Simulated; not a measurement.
# K vacancy in KS: how the atoms around it move

A K vacancy in KS, a crystal with space group P6̄2m: charge state +1, in a supercell of 23 atoms whose total spin moment was set to 2 μB. The atoms were relaxed with PBEsol.

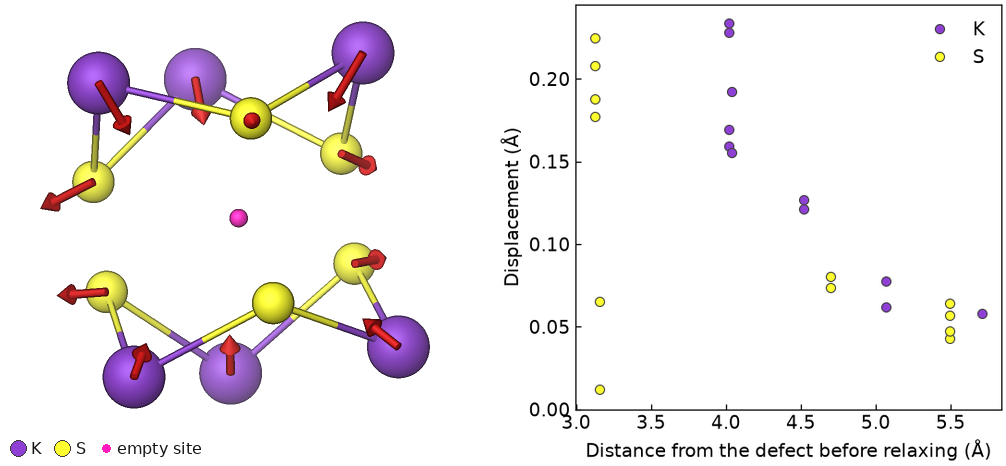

Left: the surroundings of the defect before relaxing, with arrows 6 times as long as the displacements. Right: how far each atom moves.

The nearest neighbours of the empty site are six S. Their distance from it grows from 3.14 to 3.26 Å on average. The largest displacement is 0.23 Å; beyond 4.2 Å, half the shortest distance between a defect and its periodic image, no atom moves by more than 0.13 Å.

Measured cost: 79 s on 2 threads of Arm Neoverse V2, shared host (relaxation of atoms, PBEsol, spin-polarised, K11S12, 23 atoms, charge +1, k-mesh 1×1×1, cutoff 420 eV).
